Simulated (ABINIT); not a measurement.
Input

```
# Pseudopotentials
pp_dirpath "./"
pseudos "As.GGA_PBE-JTH.xml, Ga.GGA_PBE-JTH.xml"

# Structure
acell 3*1.0 Angstrom
rprim
    -2.4780500000     2.6317040000     1.4848330000
     2.4780500000    -2.6317040000     1.4848330000
     2.4780500000     2.6317040000    -1.4848330000
ntypat 2
znucl 33 31
natom 2
typat 1 2
xred
     0.9524160000     0.9524160000     0.0000000000
     0.6020630000     0.1020630000     0.5000000000
chkprim 0
chksymtnons 0
tolsym 1.0e-6

# Plane-wave basis
ecut 462.593566 eV
pawecutdg 34.0
pawxcdev 0

# k points
kptopt 1
ngkpt 10 10 10
nshiftk 1
shiftk 0.0 0.0 0.0

# Exchange and correlation
ixc 11

# Bands and occupations
nband 18
occopt 3
tsmear 0.00183747

# SCF cycle
nstep 100
tolvrs 1.0e-9

# Output
iomode 3
prtwf 0
prteig 0
prtebands 0
enunit 2
prtden 1
prtvha 1
prtvclmb 1
prtpot 1
```

Command:

```sh
abinit run.abi > log 2>&1
```

Below, planes, directions and counts refer to the conventional cell (a = 4.96 Å, b = 5.26 Å, c = 2.97 Å, α = 90.00°, β = 90.00°, γ = 90.00°).

Space group Imm2; a structure from a database of computed crystals, not necessarily the ambient phase.

Level of theory: Kohn-Sham DFT of a periodic cell, PBE, JTH PAW PBE v2.0 (ABINIT 10.8.3).

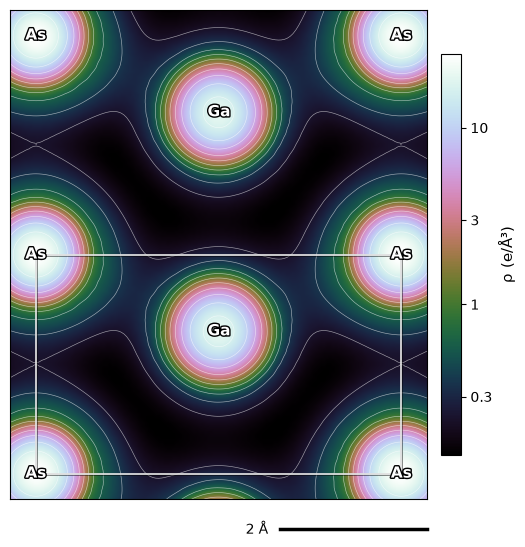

GaAs. Valence electron density on the (010) plane of the conventional cell.

The density is the valence pseudo-density of a PAW calculation; it isn't the true density close to the nuclei.

> What does the map show?

The section cuts through As and Ga sites.
Ga–As (2.69 Å): the density is about 0.32 e/Å³ at the midpoint.
Between the atoms the lowest density in this plane is 0.14 e/Å³.

Timing: the PBE single point behind this (2 atoms in its input) took 90 s (wall time) on one thread of Arm Neoverse V2. The host was shared with other jobs, which can slow a run.
